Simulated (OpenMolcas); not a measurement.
**Mn⁴⁺: multiconfigurational calculation**

- system: Mn⁴⁺, among 6 point charges of −1 e at 2.1 Å, tetragonal octahedron (D4h), axial distortion 0.81, whose field is part of the energies.
- method: state-averaged CASSCF, active space 3 electrons in the shell 3d, basis ANO-RCC-VTZP, DKH2 scalar Hamiltonian, spin-orbit coupling by RASSI with atomic mean-field integrals (OpenMolcas)

### Key numbers

```
                                 quantity                      value
                                  outcome                  converged
      energy of the lowest spin-free term        −1160.09006 hartree
    energy of the lowest spin-orbit level        −1160.09132 hartree
largest spread among components of a term                   0.0 cm⁻¹
                                 hardware  1 CPU thread, shared host
                                wall time                      9.3 s
```

### Remarks

Without dynamic correlation the splittings between terms come out too large, often by 20 to 50 %. To bear in mind: point charges lack covalency, field too small at true ligand charges.

### The input
```
&GATEWAY
Coord
1

Mn 0.0 0.0 0.0
Basis=ANO-RCC-VTZP
Group=XYZ
NoMove
AngMom=0.0 0.0 0.0
AMFI
XField
3 Angstrom 0
2.100000 0.000000 0.000000 -1.000000
0.000000 2.100000 0.000000 -1.000000
0.000000 0.000000 1.701000 -1.000000
&SEWARD
&RASSCF
FileOrb=start.orb
Symmetry=1
Spin=4
nActEl=3 0 0
Inactive=3 6
Ras2=5 0
CIRoot=10 10 1
SDav=10
CIMx=300
Iter=120 100
PrWF=0.3
OrbListing=Nothing
MaxOrb=0
>>> COPY $Project.JobIph JOB001
&RASSCF
FileOrb=start.orb
Symmetry=1
Spin=2
nActEl=3 0 0
Inactive=3 6
Ras2=5 0
CIRoot=40 40 1
SDav=40
CIMx=300
Iter=120 100
PrWF=0.3
OrbListing=Nothing
MaxOrb=0
>>> COPY $Project.JobIph JOB002
&RASSI
NrOfJobIphs=2 10 40
1 2 3 4 5 6 7 8 9 10
1 2 3 4 5 6 7 8 9 10 11 12 13 14 15 16 17 18 19 20 21 22 23 24 25 26 27
28 29 30 31 32 33 34 35 36 37 38 39 40
IphNames
JOB001
JOB002
EJob
SpinOrbit
DIPRint=1.0
SOCoupling=1000.0
Subsets=2
Property=9
'ANGMOM' 1 'ANGMOM' 2 'ANGMOM' 3 'MLTPL  1' 1 'MLTPL  1' 2 'MLTPL  1' 3
'AMFI' 1 'AMFI' 2 'AMFI' 3
SOProperty=3
'ANGMOM' 1 'ANGMOM' 2 'ANGMOM' 3
```

The file start.orb holds starting orbitals from an earlier step. A driver script formed the levels outside the program, from RASSI's spin-orbit matrix and the active-space energies, averaged over the components of each term or state.

Launched with:
```bash
OMP_NUM_THREADS=1 MOLCAS_MEM=1689 MOLCAS_PROJECT=a pymolcas a.inp > a.log  # once for each step of the input, in one work folder
```

### The program's output (extracts)
```
--- SEWARD ---
Basis set label: MN.ANO-RCC...6S5P3D2F1G.

      Electronic valence basis set:
      ------------------
      Associated Effective Charge  25.000000 au
      Associated Actual Charge     25.000000 au
      Nuclear Model: Point charge

      Shell  nPrim  nBasis  Cartesian Spherical Contaminant
         s      21       6        X
         p      15       5        X
         d      10       3                 X
         f       6       2                 X
         g       4       1                 X
                  Relativistic Douglas-Kroll-Hess integrals:
                    - DKH order of Hamiltonian: 2
                    - DKH order of Properties : 0
                  Atomic mean-field integrals
--- RASSCF ---
Wave function specifications:
      -----------------------------

      Number of closed shell electrons          18
      Number of electrons in active shells       3
      Max number of holes in RAS1 space          0
      Max nr of electrons in RAS3 space          0
      Number of inactive orbitals                9
      Number of active orbitals                  5
      Number of secondary orbitals              45
      Spin quantum number                      1.5
      State symmetry                             1
Orbital specifications:
      -----------------------

      Symmetry species                           1   2
                                                ag  au
      Frozen orbitals                            0   0
      Inactive orbitals                          3   6
      Active orbitals                            5   0
      RAS1 orbitals                              0   0
      RAS2 orbitals                              5   0
      RAS3 orbitals                              0   0
      Secondary orbitals                        22  23
      Deleted orbitals                           0   0
      Number of basis functions                 30  29
      Number of CSFs                            10
      Number of root(s) required                10
      Iter CI   SX   CI       RASSCF       Energy    max ROT     max BLB   max BLB  Level Ln srch  Step   QN
          iter iter root      energy       change     param      element    value   shift minimum  type update
 Nr of preliminary CI iterations:   1
      Total energies have been shifted. Add                -1000.00 au
        1   1    9    0  -159.63771076    0.00E+00  -2.34E-01*   6  12 2 -6.04E-01*  0.00   0.00    SX    NO
        2   1   10    0  -160.02925659   -3.92E-01*  3.20E-02    4  10 2  2.28E-01*  0.00   0.00    SX    NO
        3   1    9    0  -160.05000994   -2.08E-02*  2.29E-02    6  12 2 -6.92E-02*  0.00   0.00    SX    NO
        4   1    9    0  -160.05334040   -3.33E-03* -1.15E-02    4  10 2  3.36E-02*  0.00   0.00    SX    NO
        5   1    8    0  -160.05396520   -6.25E-04*  4.15E-03    6  12 2 -1.45E-02*  0.00   0.68    QN   YES
        6   1    7    0  -160.05413845   -1.73E-04*  1.93E-04    6  12 2 -3.40E-04*  0.00   1.02    QN   YES
        7   1    6    0  -160.05413862   -1.73E-07*  8.11E-05    4  10 2  6.29E-05   0.00   0.79    QN   YES
        8   1    5    0  -160.05413864   -1.75E-08*  1.72E-05    5  11 2  8.95E-06   0.00   0.95    QN   YES
        9   1    4    0  -160.05413864   -1.96E-10   4.90E-06    6  10 1 -4.05E-06   0.00   0.71    QN   YES
      Convergence after  9 iterations
       10   1    4    0  -160.05413864   -4.93E-11   4.90E-06    4  12 1  1.97E-07   0.00   0.71    QN   YES
      Natural orbitals and occupation numbers for root  1
      sym 1:  -0.000000   1.000000   1.000000   1.000000   0.000000
      Natural orbitals and occupation numbers for root  2
      sym 1:  -0.000000   1.000000  -0.000000   1.000000   1.000000
      Natural orbitals and occupation numbers for root  3
      sym 1:   0.836215   0.836215   0.163785   0.163785   1.000000
::    RASSCF root number  1 Total energy:  -1160.09005625
::    RASSCF root number  2 Total energy:  -1160.08536518
::    RASSCF root number  3 Total energy:  -1160.08458201
::    RASSCF root number  4 Total energy:  -1160.08458201
::    RASSCF root number  5 Total energy:  -1160.07985869
::    RASSCF root number  6 Total energy:  -1160.07426515
::    RASSCF root number  7 Total energy:  -1160.07426515
::    RASSCF root number  8 Total energy:  -1159.99485762
::    RASSCF root number  9 Total energy:  -1159.99485762
::    RASSCF root number 10 Total energy:  -1159.97869670
--- RASSCF ---
Wave function specifications:
      -----------------------------

      Number of closed shell electrons          18
      Number of electrons in active shells       3
      Max number of holes in RAS1 space          0
      Max nr of electrons in RAS3 space          0
      Number of inactive orbitals                9
      Number of active orbitals                  5
      Number of secondary orbitals              45
      Spin quantum number                      0.5
      State symmetry                             1
Orbital specifications:
      -----------------------

      Symmetry species                           1   2
                                                ag  au
      Frozen orbitals                            0   0
      Inactive orbitals                          3   6
      Active orbitals                            5   0
      RAS1 orbitals                              0   0
      RAS2 orbitals                              5   0
      RAS3 orbitals                              0   0
      Secondary orbitals                        22  23
      Deleted orbitals                           0   0
      Number of basis functions                 30  29
      Number of CSFs                            40
      Number of root(s) required                40
      Iter CI   SX   CI       RASSCF       Energy    max ROT     max BLB   max BLB  Level Ln srch  Step   QN
          iter iter root      energy       change     param      element    value   shift minimum  type update
 Nr of preliminary CI iterations:   1
      Total energies have been shifted. Add                -1000.00 au
        1   1    8    0  -159.92110887    0.00E+00   1.14E-02    8  16 1 -1.09E-02*  0.00   0.00    SX    NO
        2   1    8    0  -159.92183328   -7.24E-04*  3.39E-03    4  11 2 -1.28E-02*  0.00   0.00    SX    NO
        3   1    8    0  -159.92191415   -8.09E-05*  1.75E-03    6  12 2  4.51E-03*  0.00   0.00    SX    NO
        4   1    7    0  -159.92193036   -1.62E-05*  7.94E-04    6  12 2 -2.32E-03*  0.00   0.00    SX    NO
        5   1    7    0  -159.92193390   -3.54E-06* -2.54E-04    6  12 2  1.07E-03*  0.00   0.68    QN   YES
        6   1    4    0  -159.92193489   -9.92E-07*  1.57E-06    3  11 1  3.28E-06   0.00   1.00    QN   YES
        7   1    3    0  -159.92193489   -1.14E-11   6.11E-07    6  10 1  4.05E-07   0.00   0.70    QN   YES
      Convergence after  7 iterations
        8   1    3    0  -159.92193489   -7.28E-12   6.11E-07    6  10 1 -6.03E-08   0.00   0.70    QN   YES
      Natural orbitals and occupation numbers for root  1
      sym 1:   0.338941   0.555467   0.661161   0.783270   0.661161
      Natural orbitals and occupation numbers for root  2
      sym 1:   0.327206   0.615918   0.711081   0.672897   0.672897
      Natural orbitals and occupation numbers for root  3
      sym 1:   0.241977   0.240610   0.778040   0.961333   0.778040
::    RASSCF root number  1 Total energy:  -1159.99383218
::    RASSCF root number  2 Total energy:  -1159.99367265
::    RASSCF root number  3 Total energy:  -1159.99213408
::    RASSCF root number  4 Total energy:  -1159.99085629
::    RASSCF root number  5 Total energy:  -1159.99085629
::    RASSCF root number  6 Total energy:  -1159.98867030
::    RASSCF root number  7 Total energy:  -1159.98828338
::    RASSCF root number  8 Total energy:  -1159.98810831
::    RASSCF root number  9 Total energy:  -1159.98810831
::    RASSCF root number 10 Total energy:  -1159.97332269
::    RASSCF root number 11 Total energy:  -1159.97332269
::    RASSCF root number 12 Total energy:  -1159.96467650
::    RASSCF root number 13 Total energy:  -1159.96199015
::    RASSCF root number 14 Total energy:  -1159.96146211
::    RASSCF root number 15 Total energy:  -1159.96146211
::    RASSCF root number 16 Total energy:  -1159.96126393
::    RASSCF root number 17 Total energy:  -1159.95693435
::    RASSCF root number 18 Total energy:  -1159.95646234
::    RASSCF root number 19 Total energy:  -1159.95646234
::    RASSCF root number 20 Total energy:  -1159.95426698
::    RASSCF root number 21 Total energy:  -1159.95347283
::    RASSCF root number 22 Total energy:  -1159.95347283
::    RASSCF root number 23 Total energy:  -1159.95140626
::    RASSCF root number 24 Total energy:  -1159.95086816
::    RASSCF root number 25 Total energy:  -1159.94442051
::    RASSCF root number 26 Total energy:  -1159.94442051
::    RASSCF root number 27 Total energy:  -1159.94047038
::    RASSCF root number 28 Total energy:  -1159.93876773
::    RASSCF root number 29 Total energy:  -1159.87161209
::    RASSCF root number 30 Total energy:  -1159.87161209
--- RASSI ---
SPIN-FREE ENERGIES:
  (Shifted by EMIN (a.u.) =      -1160.0900562515)

 SF State       Relative EMIN(au)   Rel lowest level(eV)    D:o, cm**(-1)      L_eff

     1             0.0000000000        0.0000000000              0.0000         3.0
     2             0.0046910758        0.1276506746           1029.5721         3.0
     3             0.0054742370        0.1489615777           1201.4561         3.0
     4             0.0054742370        0.1489615777           1201.4561         3.0
     5             0.0101975599        0.2774897411           2238.1057         3.0
     6             0.0157911049        0.4296978535           3465.7469         3.0
     7             0.0157911049        0.4296978535           3465.7469         3.0
     8             0.0951986341        2.5904868024          20893.6851         1.0
     9             0.0951986341        2.5904868024          20893.6851         1.0
    11             0.0962240723        2.6183903983          21118.7428         4.0
    12             0.0963836022        2.6227314284          21153.7556         4.0
    13             0.0979221709        2.6645980149          21491.4324         4.0
    14             0.0991999645        2.6993685493          21771.8756         4.0
    15             0.0991999645        2.6993685493          21771.8756         4.0
    16             0.1013859467        2.7588521551          22251.6433         4.0
    17             0.1017728747        2.7693810042          22336.5642         4.0
    18             0.1019479439        2.7741448777          22374.9874         4.0
    19             0.1019479439        2.7741448777          22374.9874         4.0
    10             0.1113595468        3.0302476393          24440.5955         1.0
    20             0.1167335640        3.1764820972          25620.0559         4.9
    21             0.1167335640        3.1764820972          25620.0559         4.9
    22             0.1253797526        3.4117568745          27517.6750         2.6
    23             0.1280661025        3.4848561801          28107.2606         4.9
    24             0.1285941406        3.4992248300          28223.1516         1.7
    25             0.1285941406        3.4992248300          28223.1516         1.7
    26             0.1287923182        3.5046175154          28266.6466         4.6
    27             0.1331219011        3.6224314680          29216.8802         4.5
    28             0.1335939142        3.6352756002          29320.4751         4.8
    29             0.1335939142        3.6352756002          29320.4751         4.8
    30             0.1357892694        3.6950142573          29802.2998         4.4
    31             0.1365834175        3.7166241284          29976.5952         4.6
    32             0.1365834175        3.7166241284          29976.5952         4.6
    33             0.1386499906        3.7728584469          30430.1556         4.7
    34             0.1391880876        3.7875008135          30548.2542         2.3
    35             0.1456357370        3.9629502894          31963.3497         2.8
    36             0.1456357370        3.9629502894          31963.3497         2.8
    37             0.1495858733        4.0704389747          32830.3044         2.8
    38             0.1512885194        4.1167703366          33203.9920         3.0
    39             0.2184441584        5.9441683669          47942.9511         3.0
    40             0.2184441584        5.9441683669          47942.9511         3.0
Eigenvalues of complex Hamiltonian:
   -----------------------------------
  (Shifted by EMIN (a.u.) =      -1160.0900562515)

 SO State       Relative EMIN(au)   Rel lowest level(eV)    D:o, cm**(-1)     J-value

     1            -0.0012626226        0.0000000000              0.0000         2.2
     2            -0.0012626226        0.0000000000              0.0000         2.2
     3            -0.0009755276        0.0078122516             63.0101         2.2
     4            -0.0009755276        0.0078122516             63.0101         2.2
     5             0.0033925768        0.1266744287           1021.6982         2.0
     6             0.0033925768        0.1266744287           1021.6982         2.0
     7             0.0035616840        0.1312760698           1058.8129         2.3
     8             0.0035616840        0.1312760698           1058.8129         2.3
     9             0.0047060052        0.1624146353           1309.9624         2.8
    10             0.0047060052        0.1624146353           1309.9624         2.8
    11             0.0056553096        0.1882465244           1518.3106         3.1
    12             0.0056553096        0.1882465244           1518.3106         3.1
    13             0.0058805580        0.1943758446           1567.7469         3.2
    14             0.0058805580        0.1943758446           1567.7469         3.2
    15             0.0069334721        0.2230270981           1798.8349         3.4
    16             0.0069334721        0.2230270981           1798.8349         3.4
    17             0.0108533707        0.3296929736           2659.1532         3.7
    18             0.0108533707        0.3296929736           2659.1532         3.7
    19             0.0114183957        0.3450680854           2783.1618         4.2
    20             0.0114183957        0.3450680854           2783.1618         4.2
    21             0.0131648621        0.3925918563           3166.4669         2.1
    22             0.0131648621        0.3925918563           3166.4669         2.1
    23             0.0150877816        0.4449171616           3588.4989         2.5
    24             0.0150877816        0.4449171616           3588.4989         2.5
    25             0.0168418528        0.4926478715           3973.4731         2.3
    26             0.0168418528        0.4926478715           3973.4731         2.3
    27             0.0185120970        0.5380975309           4340.0493         1.7
    28             0.0185120970        0.5380975309           4340.0493         1.7
    29             0.0938834631        2.5890568874          20882.1521         1.2
    30             0.0938834631        2.5890568874          20882.1521         1.2
    31             0.0945328192        2.6067267670          21024.6693         1.6
    32             0.0945328192        2.6067267670          21024.6693         1.6
    33             0.0949612713        2.6183855412          21118.7036         1.6
    34             0.0949612713        2.6183855412          21118.7036         1.6
    35             0.0952445701        2.6260944939          21180.8805         1.6
    36             0.0952445701        2.6260944939          21180.8805         1.6
    37             0.0960955245        2.6492501435          21367.6434         1.2
    38             0.0960955245        2.6492501435          21367.6434         1.2
    39             0.0969135932        2.6715109259          21547.1888         3.1
    40             0.0969135932        2.6715109259          21547.1888         3.1
    41             0.0971488141        2.6779116140          21598.8138         1.8
Weights of the five most important spin-orbit-free states for each spin-orbit state.

 SO State  Total energy (au)           Spin-free states, spin, and weights
 -------------------------------------------------------------------------------------------------------
    1        -0.001263       1 1.5  0.7999    2 1.5  0.1182    3 1.5  0.0388    4 1.5  0.0388    5 1.5  0.0035
    2        -0.001263       1 1.5  0.7999    2 1.5  0.1182    3 1.5  0.0388    4 1.5  0.0388    5 1.5  0.0035
    3        -0.000976       1 1.5  0.8720    4 1.5  0.0491    3 1.5  0.0491    2 1.5  0.0200    7 1.5  0.0036
    4        -0.000976       1 1.5  0.8720    4 1.5  0.0491    3 1.5  0.0491    2 1.5  0.0200    6 1.5  0.0036
    5         0.003393       2 1.5  0.6452    4 1.5  0.1466    3 1.5  0.1466    1 1.5  0.0319    5 1.5  0.0143
    6         0.003393       2 1.5  0.6452    4 1.5  0.1466    3 1.5  0.1466    1 1.5  0.0319    5 1.5  0.0143
    7         0.003562       3 1.5  0.3968    4 1.5  0.3968    5 1.5  0.1439    1 1.5  0.0480    2 1.5  0.0107
    8         0.003562       3 1.5  0.3968    4 1.5  0.3968    5 1.5  0.1439    1 1.5  0.0480    2 1.5  0.0107
    9         0.004706       2 1.5  0.3340    4 1.5  0.2582    3 1.5  0.2582    1 1.5  0.1390    6 1.5  0.0042
   10         0.004706       2 1.5  0.3340    4 1.5  0.2582    3 1.5  0.2582    1 1.5  0.1390    7 1.5  0.0042
   11         0.005655       2 1.5  0.5252    4 1.5  0.2180    3 1.5  0.2180    5 1.5  0.0261    1 1.5  0.0080
   12         0.005655       2 1.5  0.5252    3 1.5  0.2180    4 1.5  0.2180    5 1.5  0.0261    1 1.5  0.0080
```

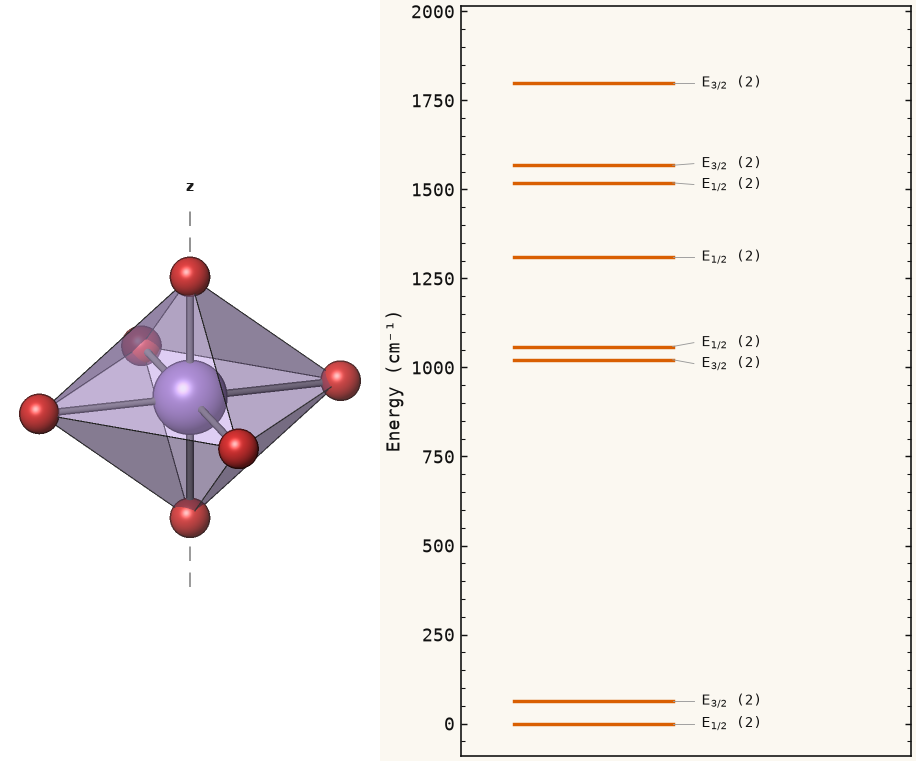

**Figure 1.** Mn⁴⁺ (3d³) among 6 point charges of −1 e at 2.1 Å, arranged as: tetragonal octahedron (D4h), axial distortion 0.81, with its levels. Labels give the representation in O, Td, D4 or D3 as the site allows (double group for half-integer spin) where it could be assigned and, in brackets, the degeneracy; spin-free states, where drawn, share the zero of the spin-orbit levels. The ground level is E₁/₂, a Kramers doublet, 100 % from states of spin multiplicity 4. Its principal g values are 0.18, 0.18 and 3.07, easy-axis. The next level lies at 63 cm⁻¹ (E₃/₂).
